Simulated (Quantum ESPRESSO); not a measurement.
# Infrared lines of CsBr

CsBr in the cubic space group Pm3̄m; a = 4.240 Å. The modes were computed with PBEsol in Quantum ESPRESSO (a plane-wave cutoff of 680 eV and 6 × 6 × 6 k-points), at the computed lattice constants. Each line is drawn with a width of 4 cm⁻¹, chosen for the plot; the lines are those of transverse modes, and the longitudinal ones of polar modes lie higher.

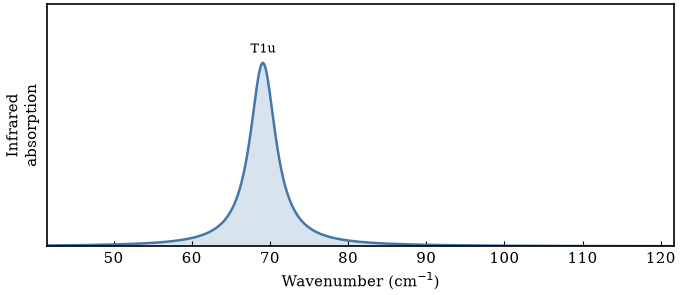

With two atoms in the primitive cell there are 3 optical modes. The two transverse ones lie at 69.1 cm⁻¹; the longitudinal one is lifted by its electric field.

Measured cost of this study's runs, whether or not they are used above (PBEsol, CsBr, 2 atoms, k-mesh 6×6×6, cutoff 50 Ry), on shared hosts:

| program | run | hardware | wall time |
| --- | --- | --- | --- |
| Quantum ESPRESSO's pw.x | SCF | 4 MPI ranks of Intel Xeon at 2.70GHz | 7.8 s |
| Quantum ESPRESSO's ph.x | phonons by linear response | 4 MPI ranks of Intel Xeon at 2.70GHz | 94 s |
| Quantum ESPRESSO's dynmat.x | zone-centre modes, IR and Raman | 1 thread of Intel Xeon at 2.70GHz | 0.75 s |

Each time is that of one step. Some steps read the files of earlier runs, which need not all be listed here.

[This study's Quantum ESPRESSO runs used version 7.5.]
